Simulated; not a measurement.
Consider BaZn$_{2}$.

Space group C2/c. The cell comes from a database of computed structures, not from a measurement.

```xyz
12
Lattice="9.5040 0.0000 0.0000 0.0000 7.5743 0.0000 -2.6272 0.0000 4.3414" Properties=species:S:1:pos:R:3 pbc="T T T"
Ba   -1.9704    2.3708    3.2560
Ba    2.7816    6.1579    3.2560
Ba   -0.6568    5.2036    1.0853
Ba    4.0952    1.4164    1.0853
Zn    1.6305    3.0606    2.5407
Zn    6.3825    6.8477    2.5407
Zn    0.4944    0.7266    1.8007
Zn    5.2463    4.5138    1.8007
Zn    2.9440    4.5138    0.3700
Zn    7.6960    0.7266    0.3700
Zn   -0.8192    6.8477    3.9713
Zn    3.9328    3.0606    3.9713
```

Level of theory: DFT PBE, scalar-relativistic, plane waves, PAW.

Predict the deformation density (crystal less neutral atoms): where will charge gather?

Zn–Zn (2.70 Å): Δρ is +0.03 e/Å³ at the midpoint.
Ba–Zn (3.30 Å): Δρ is about zero at the midpoint.
Over the whole cell, outside the masked cores, the largest gain, 0.03 e/Å³, lies 1.4 Å from a zinc nucleus, and the largest loss lies at the edge of the masked core of Zn.
The rearranged charge, half the integral of |Δρ|, is about 0.15 e an atom.
Bader charges: Ba +1.01 and Zn −0.51 e. Among metals such charges hang on how the charge between the atoms is shared out.

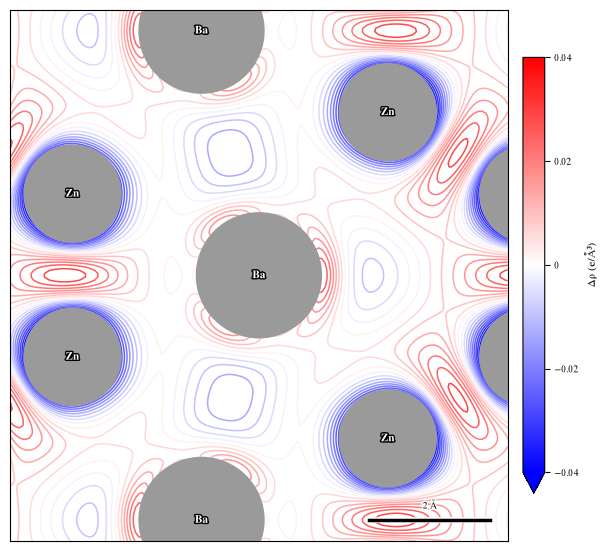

Computed deformation density: a map on the (101̄) plane of the conventional cell, with grey discs over the atomic cores.

Cores are masked to 1.0 Å (Ba) and 0.8 Å (Zn).

In a PAW calculation such maps are meaningful between the atoms, not at the nuclei.

Run time: 81 s on 2 threads of Arm Neoverse N1, with other jobs on the host, peak memory 0.69 GiB.
